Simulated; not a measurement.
# Bands by layer and vacuum level of the (100) face of fcc Pb (6-atom slab), part 2 of 2

Aim: the bands that angle-resolved photoemission would see on the (100) face of fcc Pb (6-atom slab), and the vacuum level. Spin–orbit coupling is left out of the bands unless a step names it.

DFT, PBEsol, plane-wave PAW, default files, scalar-relativistic.

So far, work function, upper face (eV): step 3 (relaxing the atoms) 3.84.

### 4. Layer-resolved bands, DOS and potential

The main run: bands along the zone's path, each state's share in the top and middle regions, the DOS and the planar potential.

Contents of input.yaml:

```yaml
crystal:
  lattice:
    - [3.5002068511, 0.0, 0.0]
    - [-3.5002068511, 3.5002068511, 0.0]
    - [0.0, 0.0, 25.3751]
  atoms:
    - { symbol: Pb, position: [1.0, 1.0, 0.7371299425] }
    - { symbol: Pb, position: [1.0, 0.5, 0.648347623] }
    - { symbol: Pb, position: [1.0, 1.0, 0.548768675] }
    - { symbol: Pb, position: [1.0, 0.5, 0.451231325] }
    - { symbol: Pb, position: [1.0, 1.0, 0.351652377] }
    - { symbol: Pb, position: [1.0, 0.5, 0.2628700575] }
kpoints:
  mp_grid: { grid: [16, 16, 1] }
scf:
  occupations: { method: fermi_dirac, width: 0.05 }
  n_extra_bands: 11
hamiltonian:
  xc: pbesol
  pseudopotentials: { kind: paw }
output:
  forces: true
  write_potential: true
  volumetric_format: []
  efg: { contact_densities: true }
  dos:
    projected: true
    de: 0.05
    e_range: [-30, 12]
    method: { smearing: { sigma: 0.15, scheme: gaussian } }
  eigenstates:
    kpoints:
      - [0.5, 0.0, 0.0]
      - [0.45833333, 0.0, 0.0]
      - [0.41666667, 0.0, 0.0]
      - [0.375, 0.0, 0.0]
      - [0.33333333, 0.0, 0.0]
      - [0.29166667, 0.0, 0.0]
      # [... 29 more points ...]
      - [0.05555556, 0.05555556, 0.0]
      - [0.02777778, 0.02777778, 0.0]
    e_range: [-8.0, 4.0]
    unfold:
      supercell_matrix: [[1, 0, 0], [0, 1, 0], [0, 0, 1]]
      layers:
        axis: 3
        edges: [0.105235, 0.401442, 0.401542, 0.598457, 0.598557, 0.894764]
```

Command:

```
$ dft run input.yaml --threads 2 --pin off --max-ram 6144MiB --backend cpu --events-out ev --progress --plain --runs-dir out
```

Numbers of over 12 decimals in the logs are rounded to 6 here.

What it wrote:

```text
[...]
Crystal: 6 atoms, lattice volume = 310.882 Å³
Basis set: ecut = 420 eV, 6073 PW (Γ), exchange–correlation on 48×72×360 points (8 copies of the dense FFT grid, shifted against one another)
Bands: 53, of which v1, the nominal top of the filled ones, is band 42 counted from 1 (41 counted from 0)
Symmetry: 16 space group operations
[...]
k-points: 45 of 256
[...]
SCF iter   1: F=—  HF=-70529.046700 eV  |F-HF|=—  |Δ(HF+E_count)|=         —  Δρ=1.82e-3  dr2=6.33e-2  ethr=1.77e-3  ⟨swp⟩=8.3  Hψ=10441  notcnv=0  defer=21
[...]
SCF iter   6: F=-70529.040831 eV  HF=-70529.040831 eV  |F-HF|=2.26e-8  |Δ(HF+E_count)|=   1.59e-7  Δρ=4.31e-6  dr2=8.31e-8  ethr=1.19e-10  ⟨swp⟩=16.1  Hψ=23987  notcnv=0
SCF 1 converged in 6 iterations: F = -70529.040831 eV  dr2 = 8.31e-8
[...]
SCF converged after 6 iterations
Free energy (F): -70529.040831 eV
[...]
Internal energy: -70529.021441 eV  (E = F + TS)
E sigma→0 (E₀):  -70529.031136 eV
Entropy (-TS):   -0.019390 eV (-3.232 meV/atom)
Fermi energy:    4.753134 eV
[...]
--- Forces (eV/Å), atoms counted from 1 ---
  atom   1  Pb     0.00000000     0.00000000     0.02780068
  atom   2  Pb     0.00000000     0.00000000    -0.03195198
  atom   3  Pb     0.00000000     0.00000000    -0.11212593
  atom   4  Pb     0.00000000     0.00000000     0.11212593
  atom   5  Pb     0.00000000     0.00000000     0.03195198
  atom   6  Pb     0.00000000     0.00000000    -0.02780068
  max |Σ_I F_I| component: 6.94e-18 eV/Å
[...]
atom   1  Pb V_zz =    +1.568257   η = 0.0000   by run symmetry: allowed
            electrostatic potential = -17473.926610 V   contact ρ = 16511716.838905 e/Å³
  atom   2  Pb V_zz =    -4.273815   η = 0.0000   by run symmetry: allowed
            electrostatic potential = -17474.026786 V   contact ρ = 16511731.258861 e/Å³
  atom   3  Pb V_zz =    +0.769366   η = 0.0000   by run symmetry: allowed
            electrostatic potential = -17473.930344 V   contact ρ = 16511747.527306 e/Å³
  atom   4  Pb V_zz =    +0.769366   η = 0.0000   by run symmetry: allowed
            electrostatic potential = -17473.930344 V   contact ρ = 16511747.527306 e/Å³
  atom   5  Pb V_zz =    -4.273815   η = 0.0000   by run symmetry: allowed
            electrostatic potential = -17474.026786 V   contact ρ = 16511731.258861 e/Å³
  atom   6  Pb V_zz =    +1.568257   η = 0.0000   by run symmetry: allowed
            electrostatic potential = -17473.926610 V   contact ρ = 16511716.838905 e/Å³
--- Band table (eV; the first three rows and the last of 45) ---
  k-point 0: bands = [... 38 lower, 5.0793, 6.8395, 6.8577, 6.8577, 7.2352, 7.2352, 8.0097, 8.1137, ... 7 higher]
  k-point 1: bands = [... 38 lower, 4.9505, 6.2823, 6.5839, 6.9090, 6.9168, 7.2920, 7.8570, 7.9935, ... 7 higher]
  k-point 2: bands = [... 38 lower, 4.4639, 5.2827, 5.7854, 6.3767, 7.0884, 7.0929, 7.4607, 7.9973, ... 7 higher]
  k-point 44: bands = [... 38 lower, 1.9239, 1.9239, 2.7878, 2.7878, 4.1691, 4.1691, 5.1987, 5.1987, ... 7 higher]
```

Wall time 34 s (2 threads of Arm Neoverse V2, shared host); peak memory 0.9 GiB.

This step gave:

| Item | Value |
| --- | --- |
| free energy | -70529.0408 eV |
| energy at zero smearing | -70529.0311 eV |
| smearing term TS | 0.01939 eV |
| Fermi energy | 4.753 eV |
| share of occupied states in no projected shell | 0.0028 of the occupied states in the window |
| DOS at the Fermi level | 2.346 states/eV/cell |
| work function, upper face | 3.834 eV |
| work function, lower face | 3.834 eV |

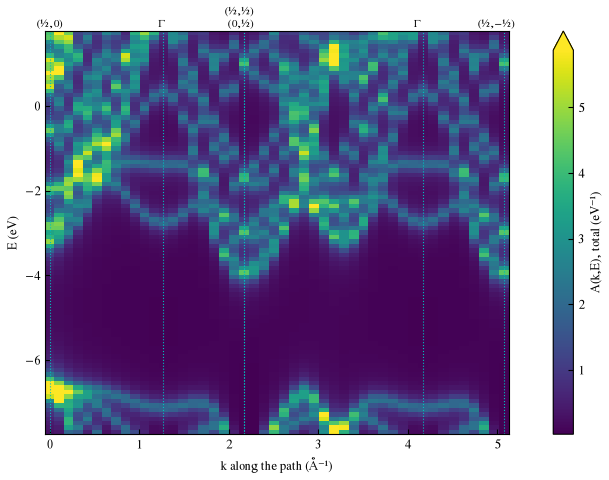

A(k,E), total over k along the path and E. Zero: Fermi level.

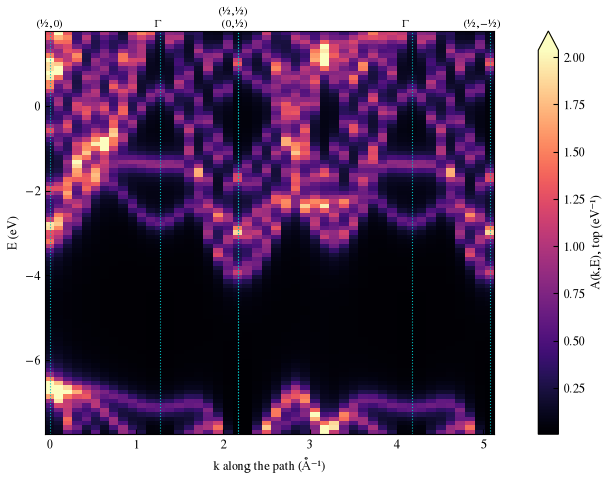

A(k,E), top over k along the path and E. Zero: Fermi level.

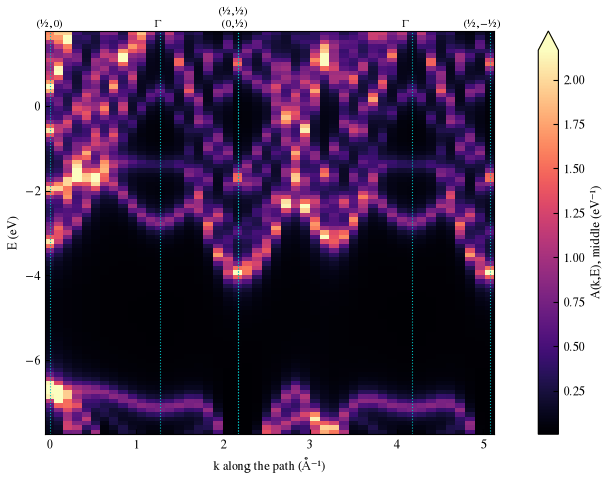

A(k,E), middle over k along the path and E. Zero: Fermi level.

Peaks of A(k,E) at the labelled points: for each region the eleven nearest the zero at most, each over 6 % of that point's highest, and the highest may be left out; weight and spread sum the levels within three half widths or 0.3 eV, so near peaks share levels. Peaks of the spectral function, the first 40 of 73 rows:

| point | weight on | E (eV) | A (1/eV) | weight near the peak | rms spread of levels (eV) |
| --- | --- | --- | --- | --- | --- |
| (½,0) | total | -6.68 | 11.13 | 6 | 0.06 |
| (½,0) | total | -3.2 | 4.931 | 4 | 0.192 |
| (½,0) | total | -2.84 | 4.999 | 4 | 0.192 |
| (½,0) | total | -1.96 | 4.531 | 2 | 0 |
| (½,0) | total | -0.58 | 4.525 | 2 | 0 |
| (½,0) | total | 0.46 | 5.49 | 4 | 0.155 |
| (½,0) | total | 0.76 | 5.973 | 6 | 0.261 |
| (½,0) | total | 1.08 | 5.543 | 4 | 0.164 |
| (½,0) | total | 1.66 | 4.73 | 2 | 0 |
| (½,0) | top | -6.66 | 3.672 | 2.001 | 0.061 |
| (½,0) | top | -3.2 | 1.436 | 1.434 | 0.186 |
| (½,0) | top | -2.84 | 2.104 | 1.434 | 0.186 |
| (½,0) | top | -1.96 | 1.263 | 0.546 | 0 |
| (½,0) | top | -0.58 | 1.242 | 0.542 | 0 |
| (½,0) | top | 0.48 | 1.549 | 1.361 | 0.149 |
| (½,0) | top | 0.76 | 2.407 | 2.155 | 0.242 |
| (½,0) | top | 1.08 | 2.164 | 1.672 | 0.164 |
| (½,0) | top | 1.66 | 1.442 | 0.593 | 0 |
| (½,0) | middle | -6.72 | 3.97 | 1.996 | 0.044 |
| (½,0) | middle | -3.22 | 2.061 | 1.131 | 0.149 |
| (½,0) | middle | -1.96 | 2.006 | 0.907 | 0 |
| (½,0) | middle | -0.58 | 2.04 | 0.915 | 0 |
| (½,0) | middle | 0.44 | 2.408 | 1.276 | 0.122 |
| (½,0) | middle | 1.08 | 1.213 | 0.654 | 0.159 |
| (½,0) | middle | 1.66 | 1.847 | 0.815 | 0 |
| Γ | total | -7.12 | 2.128 | 1 | 0 |
| Γ | total | -2.76 | 2.165 | 1 | 0 |
| Γ | total | -1.38 | 2.188 | 1 | 0 |
| Γ | total | 0.32 | 2.222 | 1 | 0 |
| Γ | top | -7.12 | 0.649 | 0.305 | 0 |
| Γ | top | -2.76 | 0.639 | 0.293 | 0 |
| Γ | top | -1.38 | 0.911 | 0.419 | 0 |
| Γ | top | 0.32 | 0.781 | 0.352 | 0 |
| Γ | middle | -7.12 | 0.829 | 0.39 | 0 |
| Γ | middle | -2.76 | 0.886 | 0.413 | 0 |
| Γ | middle | -1.38 | 0.362 | 0.16 | 0 |
| Γ | middle | 0.32 | 0.649 | 0.292 | 0 |
| (0,½) | total | -3.92 | 4.353 | 2 | 0 |
| (0,½) | total | -2.98 | 4.394 | 2 | 0 |
| (0,½) | total | -1.7 | 4.322 | 2 | 0 |

The DOS has structure finer than the step of the table below, so its rows give means over 2 eV, whole bins alone (the curve runs from -19.1 to 1.57 eV). Peaks (eV: height): total -16.9: 132; Pb 6p -2.5: 4.68, -0.9: 3.33, 0.4: 3.87, 1.1: 5.21; Pb 6s -7.5: 3.86, -7.0: 4.45, -1.6: 0.656; Pb 5d -16.9: 131.

DOS against E, zero at the Fermi level; means over each step; values in states/eV/cell:

| E (eV) | total | Pb 6p | Pb 6s | Pb 5d |
| --- | --- | --- | --- | --- |
| -18 | 10.5 | 0.0255 | 0.0115 | 10.5 |
| -16 | 19.5 | 0.0367 | 0.0100 | 19.4 |
| -14 | 0 | 0 | 0 | 0 |
| -12 | 0.287 | 0.0612 | 0.225 | 2.6e-4 |
| -10 | 1.59 | 0.480 | 1.10 | 0.00709 |
| -8 | 3.44 | 0.530 | 2.88 | 0.0205 |
| -6 | 0.682 | 0.0275 | 0.650 | 0.00212 |
| -4 | 0.689 | 0.645 | 0.0301 | 0.00235 |
| -2 | 3.80 | 3.32 | 0.408 | 0.0161 |
| 0 | 3.24 | 2.84 | 0.307 | 0.0145 |

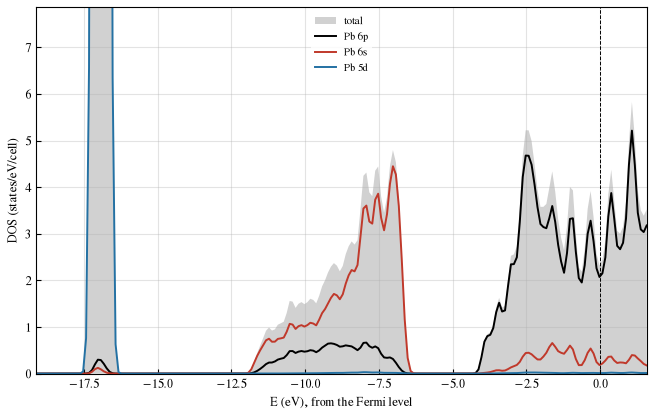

DOS against E. The peaks of deep states run off the scale.

Simulated valence spectra by photon energy, shown to 13 eV, since a deeper line would dwarf them at some energies; the 100 % can be that line's tail at the edge; this run's widths, added to any smearing of the DOS itself: Gaussian 0.2 eV, Lorentzian 0.2 eV plus 0.05 an eV of depth. Table of intensity by binding energy, zero at the Fermi level; values in % of the maximum within 13 eV:

| binding energy (eV) | 21.2 eV | 40.8 eV | 1486.7 eV | 5950 eV |
| --- | --- | --- | --- | --- |
| 0 | 36.4 | 15.6 | 25.5 | 27.0 |
| 2 | 88.8 | 29.6 | 56.9 | 63.7 |
| 4 | 14.7 | 12.8 | 18.2 | 16.2 |
| 6 | 5.19 | 14.5 | 22.6 | 19.7 |
| 8 | 34.8 | 28.6 | 85.6 | 94.3 |
| 10 | 19.1 | 37.6 | 60.8 | 54.5 |
| 12 | - | 66.0 | 69.8 | 44.4 |

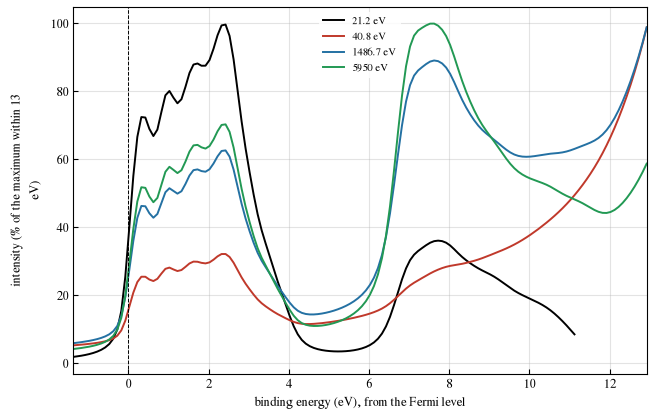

Intensity, plotted against binding energy.

Maxima picked by a test of local sharpness, so broad peaks and shoulders can be missing; peaks within 0.45 eV of a curve's cut are left out. Valence peaks, by row:

| photon energy (eV) | binding energy (eV) | height (% of the maximum within 13 eV) | main shell | its share (%) |
| --- | --- | --- | --- | --- |
| 21.2 | 7.75 | 36.06 | Pb 6s | 63.94 |
| 21.2 | 2.4 | 100 | Pb 6p | 97 |
| 21.2 | 1.7 | 88.31 | Pb 6p | 95.74 |
| 21.2 | 1 | 80.3 | Pb 6p | 95.62 |
| 21.2 | 0.35 | 73.08 | Pb 6p | 96.04 |
| 40.8 | 16.9 | 5262 | Pb 5d | 99.99 |
| 40.8 | 2.4 | 32.23 | Pb 6p | 66.62 |
| 40.8 | 1.65 | 29.95 | Pb 6p | 68.89 |
| 40.8 | 1 | 28.18 | Pb 6p | 69.36 |
| 40.8 | 0.35 | 25.62 | Pb 6p | 68.77 |
| 1487 | 16.95 | 5170 | Pb 5d | 99.97 |
| 1487 | 7.65 | 89.08 | Pb 6s | 69.78 |
| 1487 | 2.4 | 62.8 | Pb 6p | 70.69 |
| 1487 | 1.7 | 57.1 | Pb 6p | 65.87 |
| 1487 | 1 | 51.49 | Pb 6p | 65.11 |
| 1487 | 0.35 | 46.66 | Pb 6p | 66.23 |
| 5950 | 16.95 | 2999 | Pb 5d | 99.93 |
| 5950 | 7.6 | 100 | Pb 6s | 81.06 |
| 5950 | 2.4 | 70.51 | Pb 6p | 76.64 |
| 5950 | 1.7 | 64.37 | Pb 6p | 70.58 |
| 5950 | 1 | 57.79 | Pb 6p | 69.7 |
| 5950 | 0.35 | 52.24 | Pb 6p | 71.25 |

The planar mean, electrostatic potential oscillates, so the rows of the table below give means over windows of 2.47 Å about each position, cut where the curve ends. Its maxima inside the range that stand out by 2 % of the span (Å: eV): 7.8: -1.17, 10.2: 0.331, 12.7: 0.0783, 15.2: 0.331, 17.6: -1.17. Its minima: 6.6: -9.71, 8.9: -9.76, 11.4: -9.79, 14.0: -9.79, 16.5: -9.76, 18.7: -9.71.

From the Fermi level. Table of planar mean, electrostatic potential by z; means over each step:

| z (Å) | planar mean, electrostatic potential (eV) |
| --- | --- |
| 1.24 | 3.83 |
| 3.71 | 3.73 |
| 6.17 | -4.40 |
| 8.64 | -5.91 |
| 11.11 | -5.35 |
| 13.58 | -5.45 |
| 16.05 | -5.35 |
| 18.52 | -5.67 |
| 20.99 | 3.31 |
| 23.46 | 3.83 |

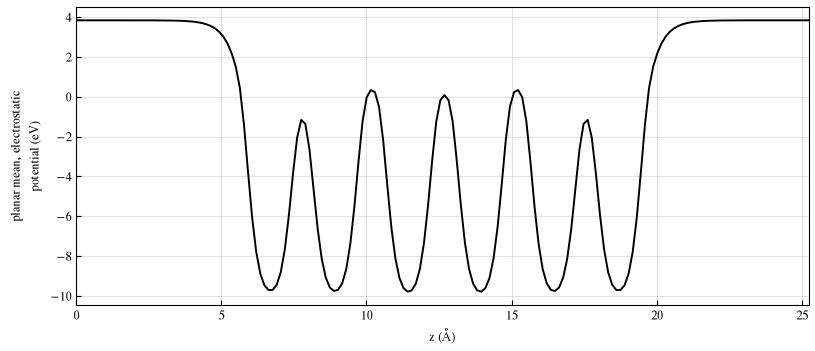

Planar mean, electrostatic potential, plotted against z.

Sums over each group's atoms; left-over states aren't shared out by site. Site centres, by row:

| group | element | shell | occupied states | centre of occupied part (eV) | centre up to the window's top (eV) |
| --- | --- | --- | --- | --- | --- |
| layer 1 | Pb | 6s | 1.833 | -7.698 | -7.423 |
| layer 1 | Pb | 6p | 2.136 | -2.761 | -1.459 |
| layer 1 | Pb | 5d | 9.991 | -16.92 | -16.91 |
| layer 2 | Pb | 6s | 1.816 | -7.538 | -7.126 |
| layer 2 | Pb | 6p | 2.158 | -3.545 | -2.461 |
| layer 2 | Pb | 5d | 9.988 | -16.87 | -16.86 |
| layer 3 | Pb | 6s | 1.835 | -7.595 | -7.262 |
| layer 3 | Pb | 6p | 2.136 | -3.314 | -2.069 |
| layer 3 | Pb | 5d | 9.99 | -16.93 | -16.93 |
| middle | Pb | 6s | 1.835 | -7.595 | -7.262 |
| middle | Pb | 6p | 2.136 | -3.314 | -2.069 |
| middle | Pb | 5d | 9.99 | -16.93 | -16.93 |
| other layers | Pb | 6s | 3.649 | -7.618 | -7.274 |
| other layers | Pb | 6p | 4.294 | -3.155 | -1.921 |
| other layers | Pb | 5d | 19.98 | -16.89 | -16.88 |

Window up to 1.6 eV. Shell moments, by row:

| element | shell | occupied states an atom | centre of occupied part (eV) | rms width of occupied part (eV) | centre up to the window's top (eV) | rms width up to the window's top (eV) |
| --- | --- | --- | --- | --- | --- | --- |
| Pb | 6s | 1.828 | -7.611 | 2.537 | -7.27 | 2.99 |
| Pb | 6p | 2.143 | -3.208 | 3.194 | -1.97 | 3.272 |
| Pb | 5d | 9.99 | -16.91 | 0.5451 | -16.9 | 0.6566 |

The spectra weight each projected shell by its atomic cross section (Dirac–Hartree–Slater) and angular factor, for unpolarised light with the analyser at 60° from the beam. Broadening, on top of any smearing of the DOS itself: a Gaussian of 0.2 eV and a Lorentzian of 0.2 eV plus 0.05 times the binding energy (full widths), Fermi edge at 300 K. Each atom is damped by exp[−depth/(λ cos θ)], θ = 60° from the normal, λ from the universal curve. Curves are cut 10 eV under the photon energy, above any shell that the free atom's threshold puts out of reach, or at the lower edge of the window: 11.2 eV at 21.2 eV, 19.1 eV at 40.8 eV, 19.1 eV at 1486.7 eV and 19.1 eV at 5950 eV. Dipole terms alone, which is rough above 3 keV; no background, satellites or final-state effects.

Share of each shell in the spectrum's area (%), by photon energy:

| shell | 21.2 eV | 40.8 eV | 1486.7 eV | 5950 eV |
| --- | --- | --- | --- | --- |
| Pb 6s | 19.9 | 0.1 | 2.4 | 5.2 |
| Pb 6p | 80.1 | 0.8 | 1.6 | 3.2 |
| Pb 5d | 0.0 | 99.1 | 96.0 | 91.6 |

Regions along c: top from 15.2 to 22.7 Å, middle from 10.2 to 15.2 Å.

States with weight above 0.08 nearest the zero at (½,0) of the zone, within the window kept, -8.0 to 1.8 eV (levels that the program groups as degenerate share a row):

| E (eV) | weight, total | weight, top | weight, middle |
| --- | --- | --- | --- |
| -6.69 | 2.00 | 0.63 | 0.75 |
| -6.59 | 2.00 | 0.89 | 0.22 |
| -3.21 | 2.00 | 0.54 | 0.92 |
| -2.83 | 2.00 | 0.90 | 0.21 |
| -1.97 | 2.00 | 0.55 | 0.91 |
| -0.58 | 2.00 | 0.54 | 0.92 |
| 0.45 | 2.00 | 0.48 | 1.03 |
| 0.76 | 2.00 | 0.88 | 0.24 |
| 1.08 | 2.00 | 0.79 | 0.41 |
| 1.66 | 2.00 | 0.59 | 0.81 |

States with weight above 0.08 nearest the zero at Γ of the zone, within the window kept, -8.0 to 1.8 eV (levels that the program groups as degenerate share a row):

| E (eV) | weight, total | weight, top | weight, middle |
| --- | --- | --- | --- |
| -7.13 | 1.00 | 0.30 | 0.39 |
| -2.75 | 1.00 | 0.29 | 0.41 |
| -1.38 | 1.00 | 0.42 | 0.16 |
| 0.33 | 1.00 | 0.35 | 0.29 |

States with weight above 0.08 nearest the zero at (0,½) of the zone, within the window kept, -8.0 to 1.8 eV (levels that the program groups as degenerate share a row):

| E (eV) | weight, total | weight, top | weight, middle |
| --- | --- | --- | --- |
| -3.93 | 2.00 | 0.49 | 1.01 |
| -2.97 | 2.00 | 0.88 | 0.24 |
| -1.69 | 2.00 | 0.61 | 0.77 |
| 1.01 | 2.00 | 0.64 | 0.72 |

States with weight above 0.08 nearest the zero at (½,½) of the zone, within the window kept, -8.0 to 1.8 eV (levels that the program groups as degenerate share a row):

| E (eV) | weight, total | weight, top | weight, middle |
| --- | --- | --- | --- |
| -3.93 | 2.00 | 0.49 | 1.01 |
| -2.97 | 2.00 | 0.88 | 0.24 |
| -1.69 | 2.00 | 0.61 | 0.77 |
| 1.01 | 2.00 | 0.64 | 0.72 |

The largest force component on a free atom is 0.032 eV/Å, a little over the usual target of 0.03 eV/Å. At the Fermi level the DOS is 2.35 states/eV a cell, and on the broadened curves Pb 6p holds 89 % of the total there.

### 5. Outcome

```
work function : 3.83 eV
```

**Reading.** The Fermi level of the (100) face of fcc Pb (6-atom slab) lies 3.83 eV below the vacuum. No level with weight over 0.3 between −3.0 and 1.9 eV at the labelled points has over 36 % of its weight in the top region and under 6 % in the middle, the test used here for a surface state; levels near these limits can still be surface states of a thicker slab. At 21.2 eV the valence spectrum has its highest listed peaks within 10.8 eV at 0.3 eV (Pb 6p), 1.0 eV (Pb 6p), 1.7 eV (Pb 6p), 2.4 eV (Pb 6p) and 7.8 eV (Pb 6s). At 1486.7 eV the valence spectrum has its highest listed peaks within 13 eV at 0.3 eV (Pb 6p), 1.0 eV (Pb 6p), 1.7 eV (Pb 6p), 2.4 eV (Pb 6p) and 7.7 eV (Pb 6s), and the deeper Pb 5d line at 16.9 eV is higher still (without the spin–orbit splitting that a measurement shows). The shell named is the one with most of the intensity, cross sections included, not always the one with most states there. Semilocal functionals put filled localised shells such as Pb 5d too near the top of the filled states. Small or evenly spaced maxima in the DOS and spectra can be ripples of the k-mesh or the slab's few quantum-well levels. Spin–orbit coupling is left out, which matters for the heavy atoms here. The slab's own atoms span 12.0 Å, so bulk bands appear as a few quantum-well levels, and states of the two faces can mix.

[Logs are printed without paths, hosts, clocks, repeated set-up lines and the standing remarks that a program may print on its own settings, such as how far it seeks lower states.]

[Hosts, paths, dates, database ids (printed as entryN), source tags and the programs' standing remarks are cut or masked in the printed files.]

[Maps of the electrostatic potential energy from the program leave out the sawtooth potential of an applied field or a dipole correction, so their vacuum need not be flat; work functions include it.]
